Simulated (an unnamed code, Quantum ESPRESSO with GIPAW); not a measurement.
# Assigning the 19F lines of RbAlF4

The values are calculated: DFT, PBEsol, plane-wave PAW (pslibrary 1.0.0 recipes), scalar-relativistic, GIPAW shieldings (Quantum ESPRESSO with GIPAW, a patched development version). Shifts follow from reference lines fitted to measured solids with this functional and these files. 19F: δ = (90.6 − σ) / 1.258, zero at CFCl3, fitted to 14 measured values, from BaF2, BaLiF3, CdF2, InF3, K3YF6, KF, LiF, MgF2 and NaF and others, with a scatter of 7.1 ppm r.m.s. (CaF2, LaF3 and ScF3 fall off this line, as semilocal functionals put their cations' empty d or f shells too low, and are left out), on σ without the shape term. Kinds of site that fitted badly were split off after the misses were seen, so the scatter is that of the points kept. Spans are on the shift scale.

```
CELL_PARAMETERS angstrom
3.65860 0.00000 0.00000
0.00000 3.65860 0.00000
0.00000 0.00000 6.30610
ATOMIC_POSITIONS crystal
Rb 0.50000 0.50000 0.50000
Al 0.00000 0.00000 0.00000
F 0.00000 0.00000 0.71876
F 0.00000 0.00000 0.28124
F 0.00000 0.50000 0.00000
F 0.50000 0.00000 0.00000
```

The cell is an entry of the Crystallography Open Database; it need not be the form that is stable at ambient conditions. The coordinates shown are those after relaxation (atoms relaxed).

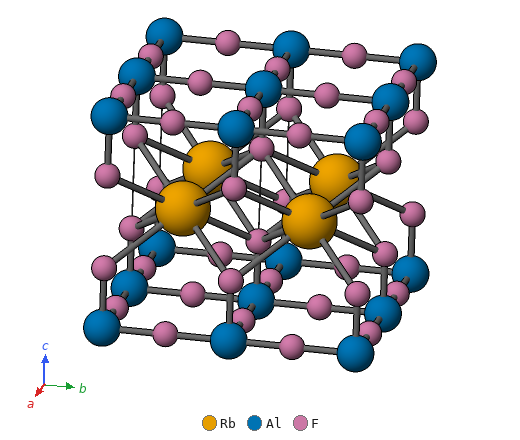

The structure (rubidium orange, aluminium blue, fluorine pink). 2×2×1 cells are drawn. Some periodic images of atoms are drawn too.

The F sites:

| site | atom no. | atoms in cell | site symmetry | surroundings | bonds (Å) |
| --- | --- | --- | --- | --- | --- |
| F(1) | 3 | 2 | 4mm | bound to AlRb4 | 1.77 to 2.93 |
| F(2) | 5 | 2 | mmm | bound to Al2 | 1.829 |

The lines to be assigned:

| line | δ_iso (ppm) | relative area | span (ppm) | skew |
| --- | --- | --- | --- | --- |
| A | -163.4 | 1 | 24.6 | 1.00 |
| B | -177.6 | 1 | 62.8 | 0.79 |

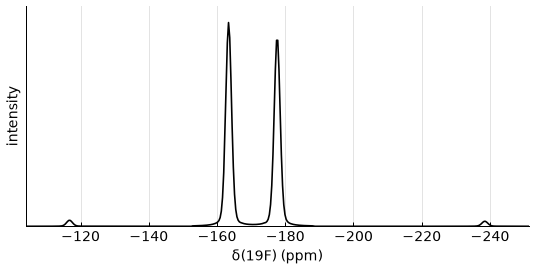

Simulated spectrum: 19F MAS at 40 kHz, 16.4 T (657.3 MHz), lines broadened by 2 ppm; rigid lattice, with dipolar and J couplings left out. Lines over 1.5 % of the strongest (ppm: area): -116.8: 0.03, -163.4: 1.00, -177.6: 0.95, -238.5: 0.03.

**Question.** Which site gives which line?

By the calculation: A is F(1) (bound to AlRb4); B is F(2) (bound to Al2). F(1) lies on an axis of order three or more, which demands an axial or isotropic tensor.

Measured cost of this study's runs, whether or not they are used above (PBEsol, RbAlF4, 6 atoms), on shared hosts:

| program | run | k-mesh | cutoff | hardware | runs | wall time |
| --- | --- | --- | --- | --- | --- | --- |
| unnamed code | SCF and fields at the nuclei | 5×5×3 | 420 eV | 4 threads of Arm Neoverse V1 | 2 | 1.4 s each |
| unnamed code | relaxation of atoms | 5×5×3 | 420 eV | 4 threads of Arm Neoverse V1 | 1 | 2.1 s |

Each time is that of one step. Some steps read the files of earlier runs, which need not all be listed here.

[Banner, clock, file and message-heading lines were taken out of the pw.x and gipaw.x logs.]

[Logs are printed without paths, hosts, clocks, repeated set-up lines and the standing remarks that a program may print on its own settings, such as how far it seeks lower states.]

[Hosts, paths, dates, database ids (printed as entryN), source tags and the programs' standing remarks are cut or masked in the printed files.]

[This study's Quantum ESPRESSO runs used a patched development version (8.0dev).]
